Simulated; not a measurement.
# Run report: Hf₂N, single-point calculation

System: Hf₂N (Pnnm, 6 atoms in the cell).
Method: DFT PBE, scalar-relativistic, plane waves, PAW, PAW set soft_1, no spin polarisation.

The structure derives from a Materials Project entry. Figures and captions count atoms from 1; the log counts them from 0 in places.

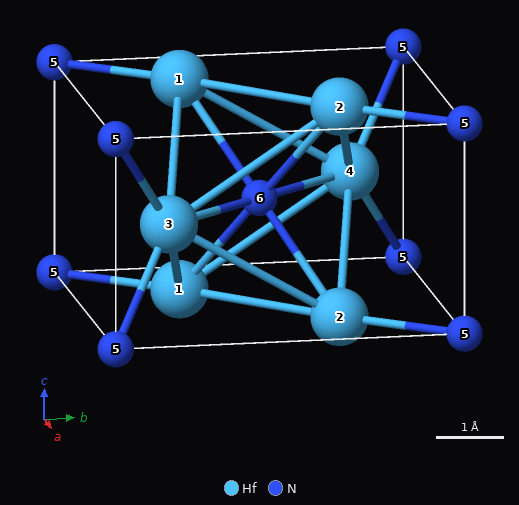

The input geometry (ball-and-stick view of the cell of the calculation, seen slightly off an axis; atoms are numbered from 1 in the order of the input).

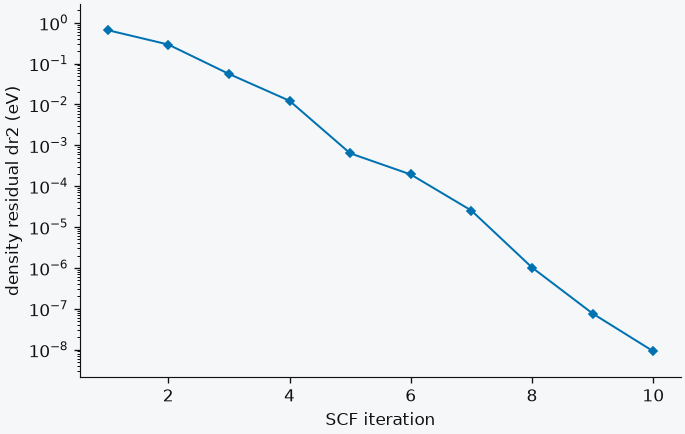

Convergence of the self-consistent field: density residual dr2 against the SCF iteration. The residual falls at every step.

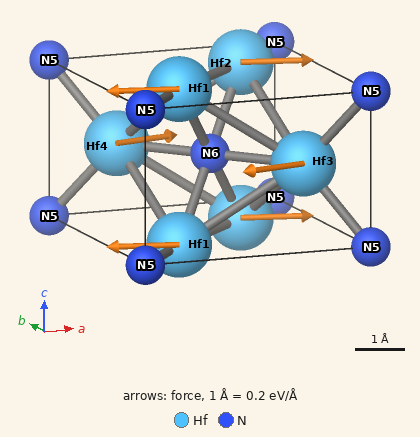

Forces on the atoms as orange arrows (ball-and-stick view of the cell of the calculation, seen slightly off an axis; atoms are numbered from 1 in the order of the input). The largest act on all 4 Hf atoms (0.30 eV/Å). The geometry is not a stationary point of this energy.

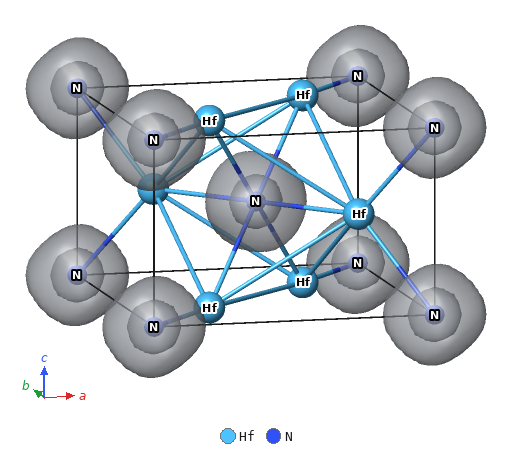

Isosurface of the electron localisation function at 0.7 (grey), seen slightly off an axis. Core shells and regions of very low density are left out. Sticks mark near contacts. The outline is the cell set on symmetry axes. Profiles from the grid: Hf–N (2.17 Å): the ELF peaks at about 0.80 in the valence shell of N, 0.7 Å from its nucleus, and drops to about 0.15 between the two atoms (a polar contact without a shared pair, in a metal). Hf–Hf (2.98 Å): the ELF is about 0.10 at the midpoint (no shared electron pair). The fields are those of the smooth PAW valence density.

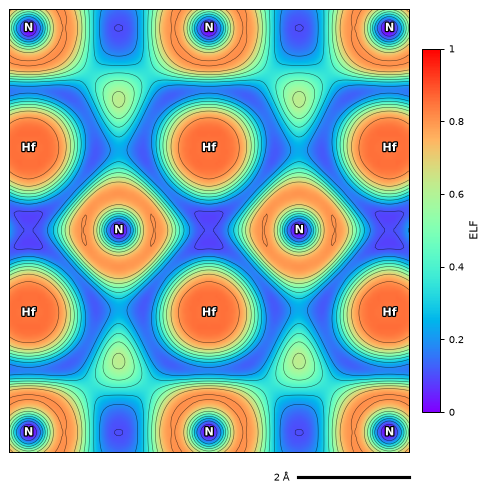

ELF on the (11̄0) plane of the conventional cell. Hf–N (2.17 Å): the ELF peaks at about 0.80 in the valence shell of N, 0.7 Å from its nucleus, and drops to about 0.15 between the two atoms (no shared pair; the contact is polar). Hf–Hf (2.98 Å): the ELF is about 0.10 at the midpoint; no shared electron pair. Hf–N (2.21 Å): the ELF peaks at about 0.80 in the valence shell of N, 0.6 Å from its nucleus, and drops to about 0.15 between the two atoms (a polar contact without a shared pair, in a metal). 5. The strong features right at Hf lie inside the PAW spheres (semicore, d or f shells) and say nothing about bonding.

These pictures come from the run below.

### The input
```yaml
crystal:
  lattice:
    - [4.9774010167, 0.0, 0.0]
    - [0.0, 5.352044104, 0.0]
    - [0.0, 0.0, 3.2619800727]
  atoms:
    - { symbol: Hf, position: [0.281698696, 0.3089152126, 0.0] }
    - { symbol: Hf, position: [0.718301304, 0.6910847874, 0.0] }
    - { symbol: Hf, position: [0.781698696, 0.1910847874, 0.5] }
    - { symbol: Hf, position: [0.218301304, 0.8089152126, 0.5] }
    - { symbol: "N", position: [0.0, 0.0, 0.0] }
    - { symbol: "N", position: [0.5, 0.5, 0.5] }
basis:
  ecutwfc: 520.0
kpoints:
  mp_grid: { grid: [8, 8, 12] }
hamiltonian:
  xc: pbe
  pseudopotentials: { kind: paw, paw: { folder: soft_1 } }
scf:
  occupations: { method: gaussian, width: 0.15 }
output:
  forces: true
  stress: true
  eigenvalues: true
  write_density: true
  write_potential: true
  elf: true
  volumetric_format: npy
```

Command:
```bash
dft run input.yaml --threads 4 --pin off --max-ram 8192MiB --backend cpu --events-out ev --progress --plain --runs-dir out
```

### The program's output
```
Engine: dft, x86_64-unknown-linux-gnu
Pseudopotentials: kind: paw
Pseudopotential: Hf, paw, valence charge 26, recommended cutoff 420 eV (normal), [file]
Pseudopotential: N, paw, valence charge 5, recommended cutoff 420 eV (normal), [file]
Functional definition: PBE
  parameter kappa = 0.804
  parameter beta = 0.06672455060314922
  exchange = pbe_x(kappa = kappa, mu = beta*pi^2/3)
  correlation = pbe_c(beta = beta)
Crystal: 6 atoms, lattice volume = 86.897 Å³
Basis set: ecut = 520 eV, 2317 PW (Γ), exchange–correlation on 80×80×50 points (8 copies of the dense FFT grid, shifted against one another)
Bands: 69, of which v1, the nominal top of the filled ones, is band 57 counted from 1 (56 counted from 0)
Symmetry: 8 space group operations
Space group: Pnnm (ITA 58), of the structure as read, at distance tolerance 4.4e-5 Å
k-points: 175 of 768
Non-local potential: Hf, projectors of the file, l = 0: 3, l = 1: 2, l = 2: 2, l = 3: 3
Non-local potential: N, projectors of the file, l = 0: 2, l = 1: 2, l = 2: 1
PAW form: soft (Blöchl's): semilocal exchange-correlation on the pseudo side does not see the compensation charge
PAW one-centre angular grid: Hf, 590 points (default); XC on 64 Gauss nodes
PAW one-centre angular grid: N, 110 points (default); XC on 64 Gauss nodes
Initial density: superposition of atomic densities (chi_scale 0.1, normalization cell, long waves kept (reshape's long-wave potential 0.00 eV rms))
Initial wavefunctions: pseudopotential atomic-orbital guess
Functional: x = pbe(κ = 0.804, μ = 0.2195149727645171), c = pbe(β = 0.06672455060314922)
SCF iter   1: F=—  HF=-63663.632608 eV  |F-HF|=—  |Δ(HF+E_count)|=         —  Δρ=3.83e-2  dr2=6.59e-1  ethr=3.10e-3  ⟨swp⟩=5.5  Hψ=37769  notcnv=0  defer=92
preconditioner: auto → Kerker (q_TF=auto, 2.855 Å⁻¹)  [metal: Δε(μ)=0.018 eV  Ē_g=17.637 eV  σ=0.150 eV  W_gap=0.07  n_scr=38 (ndim 8)  ℏωp=41.0 eV  f_vac=0.000  D(μ)=2.39/eV (n_scr^D=10)]
SCF iter   2: F=—  HF=-63663.625666 eV  |F-HF|=—  |Δ(HF+E_count)|=   6.94e-3  Δρ=2.27e-2  dr2=2.93e-1  ethr=5.78e-4  ⟨swp⟩=1.5  Hψ=14358  notcnv=0  defer=304
SCF iter   3: F=—  HF=-63663.673344 eV  |F-HF|=—  |Δ(HF+E_count)|=   4.77e-2  Δρ=7.06e-3  dr2=5.59e-2  ethr=2.57e-4  ⟨swp⟩=2.0  Hψ=19506  notcnv=0  defer=304
SCF iter   4: F=—  HF=-63663.607222 eV  |F-HF|=—  |Δ(HF+E_count)|=   6.61e-2  Δρ=3.93e-3  dr2=1.23e-2  ethr=4.91e-5  ⟨swp⟩=2.0  Hψ=21263  notcnv=0  defer=304
SCF iter   5: F=—  HF=-63663.604357 eV  |F-HF|=—  |Δ(HF+E_count)|=   2.87e-3  Δρ=9.85e-4  dr2=6.37e-4  ethr=1.08e-5  ⟨swp⟩=2.0  Hψ=20302  notcnv=0  defer=304
SCF iter   6: F=—  HF=-63663.603729 eV  |F-HF|=—  |Δ(HF+E_count)|=   6.28e-4  Δρ=3.49e-4  dr2=1.93e-4  ethr=5.59e-7  ⟨swp⟩=2.0  Hψ=21559  notcnv=0  defer=382
SCF iter   7: F=—  HF=-63663.603650 eV  |F-HF|=—  |Δ(HF+E_count)|=   7.83e-5  Δρ=2.01e-4  dr2=2.53e-5  ethr=1.69e-7  ⟨swp⟩=2.0  Hψ=21188  notcnv=0  defer=382
SCF iter   8: F=—  HF=-63663.603692 eV  |F-HF|=—  |Δ(HF+E_count)|=   4.13e-5  Δρ=3.31e-5  dr2=1.02e-6  ethr=2.22e-8  ⟨swp⟩=2.0  Hψ=18957  notcnv=0  defer=729
SCF iter   9: F=—  HF=-63663.603692 eV  |F-HF|=—  |Δ(HF+E_count)|=   3.03e-7  Δρ=9.94e-6  dr2=7.63e-8  ethr=8.77e-11  ⟨swp⟩=13.8  Hψ=101017  notcnv=0
SCF iter  10: F=-63663.603692 eV  HF=-63663.603692 eV  |F-HF|=1.32e-8  |Δ(HF+E_count)|=   7.42e-8  Δρ=3.71e-6  dr2=9.08e-9  ethr=6.69e-11  ⟨swp⟩=8.4  Hψ=82440  notcnv=0
SCF 1 converged in 10 iterations: F = -63663.603692 eV  dr2 = 9.08e-9
  greatest PAW one-centre occupation: 0.998 electrons in one spin orbital (limit 2), on the Hf atom at site 3 (counted from 0), in its partial waves of l = 0
SCF converged after 10 iterations
Free energy (F): -63663.603692 eV
Harris-Foulkes:  -63663.603692 eV  (|F-HF|=1.32e-8)
Internal energy: -63663.575900 eV  (E = F + TS)
E sigma→0 (E₀):  -63663.589796 eV
Entropy (-TS):   -0.027791 eV (-4.632 meV/atom)
Fermi energy:    20.473460 eV
--- Per-component energies (eV) ---
  E_band       = 337.042403
  E_kinetic    = 1908.430030
  E_local      = -24278.079661  (includes V_loc(G=0)·N_el)
  E_nonlocal   = 311.324005
  E_hartree    = 11932.216081
  E_xc         = -1191.828170
  E_vxc        = -1179.474095  (∫ρ·V_xc dr)
  E_paw        = -31051.333662  (= ΣΔE_a)
  E_vpaw       = -289.597313  (= ΣTr[D̂ρ^β])
  E_aug_tail   = 0.000245  (compensation charges beyond the density's cutoff)
  E_ewald      = -21294.304769
  E_smearing   = -0.027791  (= −TS)
  E_closure    = -0.000000  (closes the sum)
  Σ components = -63663.603692   (vs F -63663.603692, Δ=0.00e0)
--- Forces (eV/Å), atoms counted from 1 ---
  atom   1  Hf    -0.29588128     0.06802444     0.00000000
  atom   2  Hf     0.29588128    -0.06802444     0.00000000
  atom   3  Hf    -0.29588128    -0.06802444     0.00000000
  atom   4  Hf     0.29588128     0.06802444     0.00000000
  atom   5  N      0.00000000    -0.00000000     0.00000000
  atom   6  N      0.00000000     0.00000000     0.00000000
  max |Σ_I F_I| component: 6.00e-29 eV/Å
--- Stress (GPa, compression-positive) ---
       24.237765      -0.000000       0.000000
       -0.000000      14.857018      -0.000000
        0.000000      -0.000000       8.335270
  P = ⅓ Tr σ = 15.8100 GPa (158.100 kbar)
--- Band table (eV; the first three rows and the last of 175) ---
  k-point 0: bands = ["-41.0925", "-41.0172", "-40.9913", "-40.9717", "-10.7287", "-10.1143", "-10.0701", "-9.9874", "-9.8644", "-9.6394", "-9.6006", "-9.5103", "-9.3993", "-9.3899", "-9.3337", "-9.3107", "4.0370", "5.9833", "8.9777", "8.9835", "9.0051", "9.0174", "9.0293", "9.0337", "9.0378", "9.0477", "9.0488", "9.0521", "9.0547", "9.0567", "9.0573", "9.0592", "9.0722", "9.0724", "9.0749", "9.0810", "9.0826", "9.0889", "9.0929", "9.0953", "9.1026", "9.1061", "9.1204", "9.1212", "9.1283", "9.1653", "13.6056", "13.6141", "14.5492", "15.6371", "15.7394", "16.1078", "16.8599", "18.2587", "20.5887", "21.2131", "21.4842", "21.6186", "21.8423", "22.0171", "22.2140", "22.2602", "23.1566", "23.4652", "23.9872", "25.0429", "26.7524", "27.1614", "27.2849"]
  k-point 1: bands = ["-41.0894", "-41.0158", "-40.9908", "-40.9728", "-10.7095", "-10.1005", "-10.0552", "-9.9756", "-9.8810", "-9.6552", "-9.6276", "-9.5380", "-9.4381", "-9.3950", "-9.3438", "-9.3207", "4.0976", "5.9715", "8.9812", "8.9872", "9.0082", "9.0200", "9.0284", "9.0299", "9.0346", "9.0450", "9.0505", "9.0516", "9.0538", "9.0579", "9.0592", "9.0607", "9.0729", "9.0740", "9.0760", "9.0804", "9.0829", "9.0913", "9.0937", "9.0959", "9.1003", "9.1070", "9.1179", "9.1201", "9.1259", "9.1619", "13.7311", "13.7399", "14.3629", "15.7496", "15.8868", "16.1026", "16.7329", "18.3629", "20.4874", "20.8445", "20.9068", "21.0899", "21.8765", "22.4431", "22.6168", "22.8371", "23.2693", "23.5258", "24.1869", "24.9371", "26.9116", "26.9993", "27.2280"]
  k-point 2: bands = ["-41.0806", "-41.0117", "-40.9893", "-40.9760", "-10.6542", "-10.0623", "-10.0117", "-9.9421", "-9.9211", "-9.7071", "-9.6984", "-9.6119", "-9.5371", "-9.4128", "-9.3763", "-9.3513", "4.2651", "5.9295", "8.9914", "8.9975", "9.0160", "9.0223", "9.0271", "9.0273", "9.0287", "9.0450", "9.0458", "9.0499", "9.0574", "9.0581", "9.0645", "9.0681", "9.0699", "9.0723", "9.0743", "9.0819", "9.0882", "9.0925", "9.0939", "9.0952", "9.0975", "9.1115", "9.1142", "9.1179", "9.1200", "9.1519", "14.0662", "14.0763", "14.0829", "15.7728", "16.0858", "16.3948", "16.3962", "18.6480", "20.0980", "20.2226", "20.2535", "20.4320", "22.2623", "22.9510", "23.1267", "23.1849", "23.4891", "23.8920", "24.7731", "24.8042", "26.6424", "26.8664", "27.3529"]
  k-point 174: bands = ["-41.0135", "-41.0135", "-40.9925", "-40.9925", "-10.5355", "-10.5355", "-10.2329", "-10.2329", "-9.6577", "-9.6577", "-9.6315", "-9.6315", "-9.5702", "-9.5702", "-9.4401", "-9.4401", "5.1947", "5.1947", "9.0217", "9.0217", "9.0323", "9.0323", "9.0467", "9.0467", "9.0478", "9.0478", "9.0538", "9.0538", "9.0556", "9.0556", "9.0682", "9.0682", "9.0741", "9.0741", "9.0751", "9.0751", "9.0840", "9.0840", "9.0914", "9.0914", "9.0955", "9.0955", "9.0959", "9.0959", "9.1250", "9.1250", "14.7481", "14.7481", "14.9241", "14.9241", "15.5538", "15.5538", "18.6366", "18.6366", "19.7106", "19.7106", "19.9899", "19.9899", "21.8819", "21.8819", "23.6092", "23.6092", "24.8797", "24.8797", "26.0865", "26.0865", "27.2177", "27.2177", "27.5948"]
```

### Key numbers

```json
{"quantity": "outcome", "value": "converged"}
{"quantity": "space group (tolerance 0.01 Å)", "value": "Pnnm (58)"}
{"quantity": "electrons treated", "value": "114"}
{"quantity": "free energy", "value": "−63663.6037 eV"}
{"quantity": "Fermi energy", "value": "20.473 eV"}
{"quantity": "gap on the k-point mesh", "value": "none (metallic)"}
{"quantity": "pressure", "value": "15.81 GPa"}
{"quantity": "largest force (length of the vector)", "value": "0.304 eV/Å"}
{"quantity": "hardware", "value": "4 threads of Intel Xeon @ 2.50GHz (Skylake/Cascade Lake), 32 GiB of memory available, shared host"}
{"quantity": "wall time", "value": "31 s (CPU time 2 min)"}
{"quantity": "peak memory", "value": "1.2 GiB"}
```

### Notes

Spin–orbit coupling is left out, which matters for Hf.
